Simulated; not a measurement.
System: Si.

```cif
data_structure
_symmetry_space_group_name_H-M 'P 1'
_symmetry_Int_Tables_number 1
_cell_length_a 5.4404
_cell_length_b 5.4404
_cell_length_c 5.4404
_cell_angle_alpha 90.000
_cell_angle_beta 90.000
_cell_angle_gamma 90.000
_cell_volume 161.02
loop_
_atom_site_label
_atom_site_type_symbol
_atom_site_fract_x
_atom_site_fract_y
_atom_site_fract_z
_atom_site_occupancy
Si1 Si 0.25000 0.25000 0.25000 1
Si2 Si 0.75000 0.75000 0.25000 1
Si3 Si 0.75000 0.25000 0.75000 1
Si4 Si 0.25000 0.75000 0.75000 1
Si5 Si 0.00000 0.00000 0.00000 1
Si6 Si 0.50000 0.50000 0.00000 1
Si7 Si 0.50000 0.00000 0.50000 1
Si8 Si 0.00000 0.50000 0.50000 1
```

Space group Fd-3m; a structure from a database of computed crystals, not necessarily the ambient phase.

These are results of DFT HSE06, scalar-relativistic, plane waves, PAW, not measurements.

**Predict the valence pseudo-density and electron localisation function between the atoms.**

Si–Si (2.36 Å): the density is about 0.58 e/Å³ at the midpoint; the ELF peaks at about 0.95 between the atoms, as expected for localised, covalent bonding.

**Metal or insulator at this level of theory?**

It is gapped, with a Kohn–Sham gap of 1.2 eV on the k-point mesh (the band edges may lie off the mesh, which would make the gap smaller).

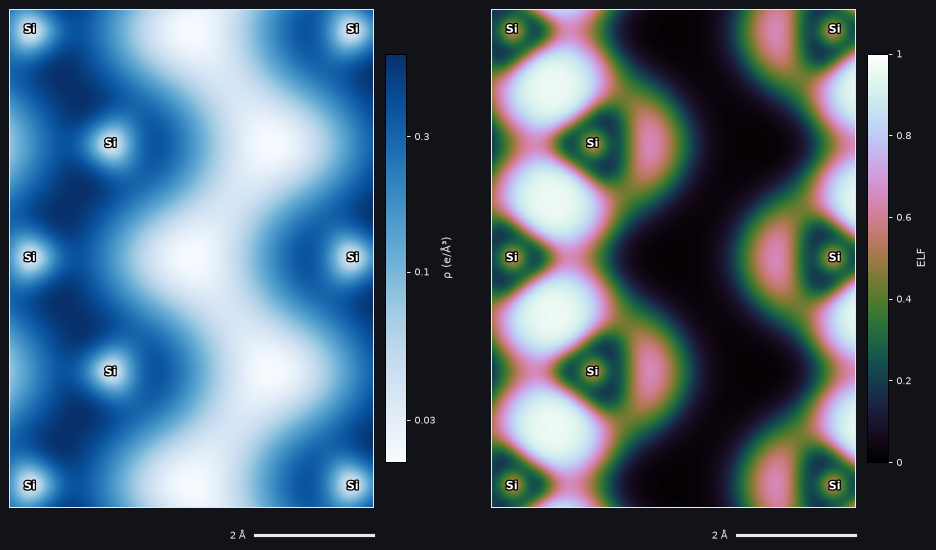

Computed valence pseudo-density and electron localisation function on the (101) plane of the conventional cell, in this order. 

The density is the valence pseudo-density of a PAW calculation; it isn't the true density close to the nuclei.

Run time: the HSE06 cell relaxation behind this (2 atoms in its input) took 1.9 min of wall time on 8 threads of AMD EPYC (Zen 3), with a peak memory of 1.4 GiB. The command was `dft run input.yaml --threads 8 --pin off --max-ram 20480MiB --backend cpu --events-out ev --progress --plain --runs-dir out`. The host was shared, so the time is rough. The program was a development build.
